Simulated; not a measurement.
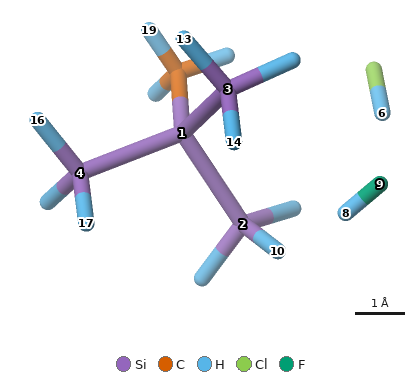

Figure 1. The input geometry (stick view, seen on its broad side; atoms are numbered from 1 in the order of the input).

# CH14ClFSi4: nudged elastic band (part 1 of 2)

The run: nudged elastic band of CH14ClFSi4. Method and program: RKS PBE0-D4/def2-SVP.

Figures and captions count atoms from 1; the log counts them from 0 in places.

### Input
```yaml
crystal:
  periodic: [false, false, false]
  atoms:
    - {symbol: Si, position_ang: [-0.383513, -0.048706, -0.668640]}
    - {symbol: Si, position_ang: [1.887276, -0.406407, -0.204450]}
    - {symbol: Si, position_ang: [-1.622894, -0.418867, 1.282213]}
    - {symbol: Si, position_ang: [-0.978907, -1.724801, -2.189345]}
    - {symbol: C, position_ang: [-0.651099, 1.673839, -1.385561]}
    - {symbol: H, position_ang: [1.202748, 1.833980, 2.675991]}
    - {symbol: Cl, position_ang: [0.927127, 2.963097, 2.117527]}
    - {symbol: H, position_ang: [1.866928, -0.520059, 2.435565]}
    - {symbol: F, position_ang: [1.649892, 0.012834, 3.171410]}
    - {symbol: H, position_ang: [2.021195, -1.308451, 0.994966]}
    - {symbol: H, position_ang: [2.610227, -1.111808, -1.296052]}
    - {symbol: H, position_ang: [2.614598, 0.847414, 0.125524]}
    - {symbol: H, position_ang: [-3.075145, -0.419835, 0.952764]}
    - {symbol: H, position_ang: [-1.263129, -1.754698, 1.832250]}
    - {symbol: H, position_ang: [-1.368384, 0.616451, 2.316417]}
    - {symbol: H, position_ang: [-2.433691, -1.673971, -2.501216]}
    - {symbol: H, position_ang: [-0.663704, -3.060853, -1.613787]}
    - {symbol: H, position_ang: [-0.218081, -1.568682, -3.460168]}
    - {symbol: H, position_ang: [-1.707382, 1.829979, -1.615308]}
    - {symbol: H, position_ang: [-0.077791, 1.808260, -2.305158]}
    - {symbol: H, position_ang: [-0.336472, 2.430983, -0.664841]}
basis:
  gaussian: {orbitals: def2-SVP}
hamiltonian: {xc: pbe0, dispersion: d4}
neb:
  images: 5
  climbing: true
  max_iterations: 40
  initial_path: idpp
  final_atoms:
    - {symbol: Si, position_ang: [-0.776294, -0.181812, -0.034228]}
    - {symbol: Si, position_ang: [3.256613, -0.187012, -0.095286]}
    - {symbol: Si, position_ang: [-2.674651, -0.289331, 1.328105]}
    - {symbol: Si, position_ang: [-0.925924, -1.841844, -1.677894]}
    - {symbol: C, position_ang: [-0.561748, 1.519268, -0.807874]}
    - {symbol: H, position_ang: [1.497303, 1.811608, 2.068758]}
    - {symbol: Cl, position_ang: [0.559587, 2.208851, 2.852996]}
    - {symbol: H, position_ang: [0.409325, -0.517186, 0.811876]}
    - {symbol: F, position_ang: [2.819013, 1.124860, 0.735257]}
    - {symbol: H, position_ang: [3.056307, -1.369551, 0.769734]}
    - {symbol: H, position_ang: [2.417081, -0.256728, -1.311760]}
    - {symbol: H, position_ang: [4.684813, -0.016030, -0.446781]}
    - {symbol: H, position_ang: [-3.896587, -0.109014, 0.495083]}
    - {symbol: H, position_ang: [-2.754995, -1.620958, 1.987842]}
    - {symbol: H, position_ang: [-2.659019, 0.767671, 2.374085]}
    - {symbol: H, position_ang: [-2.107625, -1.602544, -2.552077]}
    - {symbol: H, position_ang: [-1.067989, -3.186890, -1.056321]}
    - {symbol: H, position_ang: [0.288298, -1.855110, -2.542592]}
    - {symbol: H, position_ang: [-1.418266, 1.759088, -1.441867]}
    - {symbol: H, position_ang: [0.338410, 1.559145, -1.425140]}
    - {symbol: H, position_ang: [-0.483847, 2.283220, -0.031818]}
```

Run on 4 CPU threads, shared host.

Launch command:
```bash
dft run in.yaml --threads 4 --pin off --events-out ev --progress --plain --max-ram 66560MiB --backend cuda --devices 0, --max-vram 37GiB
```

### Output
```
Functional definition: PBE0
  name "PBE0"
  cite "Adamo & Barone, J. Chem. Phys. 110, 6158 (1999) doi:10.1063/1.478522"
  cite "Perdew, Burke & Ernzerhof, Phys. Rev. Lett. 77, 3865 (1996) doi:10.1103/PhysRevLett.77.3865"
  parent pbe
  parameter a = 0.25
  parameter kappa = 0.804
  parameter beta = 0.06672455060314922
  exchange = (1 - a)*pbe_x(kappa = kappa, mu = beta*pi^2/3) + a*exact_x
  correlation = pbe_c(beta = beta)
1955 factors; integrals over basis functions are off by at most 3.4e-4 eV
mean field evaluation 1: about -47972.2293 eV, gradient 4.8e1 eV
mean field evaluation 2: about -47969.8061 eV, gradient 5.6e1 eV
mean field evaluation 4: about -47977.2299 eV, gradient 1.4e0 eV
mean field evaluation 8: about -47977.2472 eV, gradient 2.6e-2 eV
mean field -47977.24716968 eV, -1763.1313133396 hartree, gradient 1.7e-5 eV, S^2 0.000000; 0 other end points of the search recorded, 0 dependent functions left out
the calculation of the forces begins
reference -47977.24720687 eV, -1763.1313147063 hartree; 51, 51 occupied and 137, 137 virtual orbitals, 1955 factors
1953 factors; integrals over basis functions are off by at most 1.1e-3 eV
mean field evaluation 16: about -47973.0398 eV, gradient 4.7e1 eV
mean field -47978.10280902 eV, -1763.1627575054 hartree, gradient 1.2e-5 eV, S^2 0.000000; 0 other end points of the search recorded, 0 dependent functions left out
[... from here on the field's lines of each further geometry are left out, up to the last ...]
WARN: NEB end point (image 0): max|allowed force component| = 2.904e-1 eV/Å (the criterion of neb.relax_end_points is 1.000e-2). That is over neb.f_tol: it is no minimum, so the barrier can be far off. Relax it first
WARN: NEB end point (image 6): max|allowed force component| = 7.233e-1 eV/Å (the criterion of neb.relax_end_points is 1.000e-2). That is over neb.f_tol: it is no minimum, so the barrier can be far off. Relax it first
NEB iter   1: max|band force component| = 4.811e0 eV/Å  barrier→ = 5.6799 eV  barrier← = 6.4909 eV  Δτ_max = 0.2000 Å  (197 SCF iters)
NEB iter   2: max|band force component| = 3.688e0 eV/Å  barrier→ = 3.9926 eV  barrier← = 4.8037 eV  Δτ_max = 0.2000 Å  (148 SCF iters)
NEB iter   3: max|band force component| = 9.558e0 eV/Å  barrier→ = 2.7315 eV  barrier← = 3.5426 eV  Δτ_max = 0.1020 Å  (144 SCF iters)
NEB iter   4: max|band force component| = 1.499e0 eV/Å  barrier→ = 2.3150 eV  barrier← = 3.1261 eV  Δτ_max = 0.2000 Å  (143 SCF iters)
NEB iter   5: max|band force component| = 1.493e0 eV/Å  barrier→ = 1.6997 eV  barrier← = 2.5107 eV  Δτ_max = 0.2000 Å  (143 SCF iters)
NEB iter   6: max|band force component| = 2.595e0 eV/Å  barrier→ = 1.6488 eV  barrier← = 2.4598 eV  Δτ_max = 0.1000 Å  (145 SCF iters)
NEB iter   7: max|band force component| = 8.186e-1 eV/Å  barrier→ = 1.2954 eV  barrier← = 2.1064 eV  Δτ_max = 0.2000 Å  (142 SCF iters)
NEB iter   8: max|band force component| = 6.308e-1 eV/Å  barrier→ = 1.0703 eV  barrier← = 1.8813 eV  Δτ_max = 0.2000 Å  (139 SCF iters)
NEB iter   9: max|band force component| = 8.713e-1 eV/Å  barrier→ = 0.9707 eV  barrier← = 1.7817 eV  Δτ_max = 0.1021 Å  (137 SCF iters)
NEB iter  10: max|band force component| = 4.910e-1 eV/Å  barrier→ = 0.9332 eV  barrier← = 1.7442 eV  CI = image 3  Δτ_max = 0.1975 Å  (139 SCF iters)
NEB iter  11: max|band force component| = 3.332e-1 eV/Å  barrier→ = 0.8303 eV  barrier← = 1.6413 eV  CI = image 3  Δτ_max = 0.1980 Å  (137 SCF iters)
NEB iter  12: max|band force component| = 4.627e-1 eV/Å  barrier→ = 0.7387 eV  barrier← = 1.5498 eV  CI = image 3  Δτ_max = 0.1999 Å  (138 SCF iters)
NEB iter  13: max|band force component| = 6.054e-1 eV/Å  barrier→ = 0.7446 eV  barrier← = 1.5556 eV  CI = image 3  Δτ_max = 0.1991 Å  (138 SCF iters)
NEB iter  14: max|band force component| = 8.862e-1 eV/Å  barrier→ = 0.8241 eV  barrier← = 1.6351 eV  CI = image 3  Δτ_max = 0.1975 Å  (140 SCF iters)
NEB iter  15: max|band force component| = 1.075e0 eV/Å  barrier→ = 1.4730 eV  barrier← = 2.2841 eV  CI = image 3  Δτ_max = 0.1985 Å  (145 SCF iters)
NEB iter  16: max|band force component| = 7.373e-1 eV/Å  barrier→ = 1.6147 eV  barrier← = 2.4257 eV  CI = image 3  Δτ_max = 0.1617 Å  (139 SCF iters)
NEB iter  17: max|band force component| = 5.115e-1 eV/Å  barrier→ = 1.5633 eV  barrier← = 2.3743 eV  CI = image 3  Δτ_max = 0.0840 Å  (141 SCF iters)
NEB iter  18: max|band force component| = 3.355e-1 eV/Å  barrier→ = 1.5155 eV  barrier← = 2.3265 eV  CI = image 3  Δτ_max = 0.1022 Å  (141 SCF iters)
NEB iter  19: max|band force component| = 3.742e-1 eV/Å  barrier→ = 1.4951 eV  barrier← = 2.3062 eV  CI = image 3  Δτ_max = 0.0512 Å  (140 SCF iters)
NEB iter  20: max|band force component| = 3.891e-1 eV/Å  barrier→ = 1.4812 eV  barrier← = 2.2922 eV  CI = image 3  Δτ_max = 0.0256 Å  (138 SCF iters)
NEB iter  21: max|band force component| = 3.330e-1 eV/Å  barrier→ = 1.4743 eV  barrier← = 2.2853 eV  CI = image 3  Δτ_max = 0.0513 Å  (142 SCF iters)
NEB iter  22: max|band force component| = 2.322e-1 eV/Å  barrier→ = 1.4632 eV  barrier← = 2.2742 eV  CI = image 3  Δτ_max = 0.0910 Å  (142 SCF iters)
NEB iter  23: max|band force component| = 1.370e-1 eV/Å  barrier→ = 1.4515 eV  barrier← = 2.2626 eV  CI = image 3  Δτ_max = 0.0655 Å  (134 SCF iters)
NEB iter  24: max|band force component| = 1.163e-1 eV/Å  barrier→ = 1.4487 eV  barrier← = 2.2597 eV  CI = image 3  Δτ_max = 0.0527 Å  (138 SCF iters)
NEB iter  25: max|band force component| = 8.471e-2 eV/Å  barrier→ = 1.4473 eV  barrier← = 2.2584 eV  CI = image 3  Δτ_max = 0.0466 Å  (139 SCF iters)
NEB iter  26: max|band force component| = 5.745e-2 eV/Å  barrier→ = 1.4466 eV  barrier← = 2.2576 eV  CI = image 3  Δτ_max = 0.0310 Å  (127 SCF iters)
the calculation of the forces begins
reference -47978.09938858 eV, -1763.1626318064 hartree; 51, 51 occupied and 137, 137 virtual orbitals, 1954 factors
these checks for a lower state are left out or cut short: stability, starts, cluster_reference, orbital_swaps, neighbouring_geometries, increment
1955 factors; integrals over basis functions are off by at most 1.0e-3 eV
mean field -47975.80265669 eV, -1763.0782284664 hartree, gradient 2.1e-6 eV, S^2 0.000000; 0 other end points of the search recorded, 0 dependent functions left out
the calculation of the forces begins
reference -47975.80269509 eV, -1763.0782298777 hartree; 51, 51 occupied and 137, 137 virtual orbitals, 1955 factors
NEB iter  27: max|band force component| = 3.287e-2 eV/Å  barrier→ = 1.4462 eV  barrier← = 2.2572 eV  CI = image 3  CI's point: of a kind that is not told: the force calls were inconclusive, a negative curvature could not be distinguished from the path's own, the only one lies far off the path, or fixed occupations may fill a level only in part  Δτ_max = 0.0000 Å  (1026 SCF iters)
```

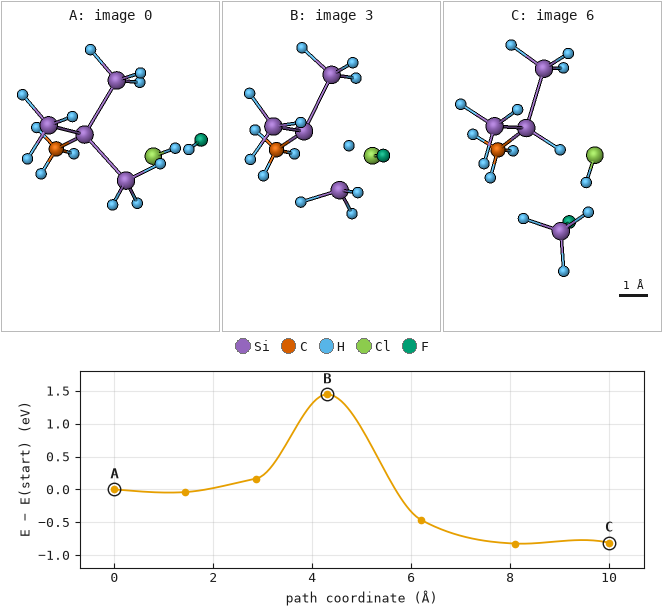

Figure 2. Images of the last band (counted from 0; ball-and-stick, seen at a tilt) above the energy along the path; the line is a cubic interpolation that uses the forces. The highest image is number 3, 1.446 eV above the start and 2.257 eV above the end (the climbing image); the end lies 0.811 eV below the start. The path is 10.00 Å long. The band converged in 27 iterations. The end points carry forces over 0.1 eV/Å, so they aren't fully relaxed minima and the barriers are approximate.

```
Total energy: -47976.33869061 eV, -1763.0979273494 hartree
Atom 0 at    -0.420878    -0.087416    -0.330214 Å, force    -0.004038     0.007003    -0.000287 eV/Å
Atom 1 at     2.149187    -0.106865    -0.039160 Å, force    -0.002711    -0.001220    -0.004339 eV/Å
Atom 2 at    -1.954448    -0.363921     1.436346 Å, force     0.002266    -0.010272    -0.001552 eV/Å
Atom 3 at    -0.544093    -1.954249    -1.742517 Å, force    -0.005655    -0.002063     0.002114 eV/Å
Atom 4 at    -0.572430     1.589080    -1.168047 Å, force    -0.001217    -0.008308    -0.009083 eV/Å
Atom 5 at     1.147976     1.453525     2.342370 Å, force     0.014744    -0.033033    -0.003259 eV/Å
Atom 6 at     0.693081     2.686475     2.280921 Å, force    -0.011846     0.024825    -0.000148 eV/Å
Atom 7 at     0.731507    -0.176838     0.960398 Å, force     0.003737    -0.000259    -0.013230 eV/Å
Atom 8 at     1.543782    -0.139716     1.992989 Å, force     0.001550     0.010780     0.017376 eV/Å
Atom 9 at     2.808857    -1.405432     0.238553 Å, force    -0.002743     0.000347     0.000075 eV/Å
Atom 10 at     2.018315    -0.053788    -1.544377 Å, force    -0.000143    -0.000234     0.005334 eV/Å
Atom 11 at     2.824952     1.164604     0.315098 Å, force     0.002889    -0.002426     0.001061 eV/Å
Atom 12 at    -3.335983    -0.287170     0.865176 Å, force    -0.002055    -0.001354     0.000907 eV/Å
Atom 13 at    -1.749890    -1.717240     2.034750 Å, force    -0.000688     0.003995     0.001866 eV/Å
Atom 14 at    -1.768946     0.696847     2.466075 Å, force     0.001868     0.002021    -0.003552 eV/Å
Atom 15 at    -1.976165    -2.201440    -2.095779 Å, force     0.001743    -0.001013    -0.001646 eV/Å
Atom 16 at    -0.007113    -3.148922    -1.023361 Å, force     0.000691    -0.001620    -0.000035 eV/Å
Atom 17 at     0.239824    -1.726441    -2.993574 Å, force     0.000824     0.003277     0.002501 eV/Å
Atom 18 at    -1.592284     1.714670    -1.563267 Å, force     0.001229     0.002835     0.000607 eV/Å
Atom 19 at     0.140205     1.681448    -2.001131 Å, force    -0.001602     0.006228    -0.000039 eV/Å
Atom 20 at    -0.375656     2.382491    -0.431149 Å, force     0.001156     0.000489     0.005330 eV/Å
Dipole moment:    -0.208962    -0.247157    -0.599759 e Å
```

Time and hardware: the run behind this (21 atoms in its input) took 7.6 min of wall time on one NVIDIA H100 GPU, with 4 threads of AMD EPYC 7R13. The machine and GPU were shared, so the time is rough. The program was a development build.
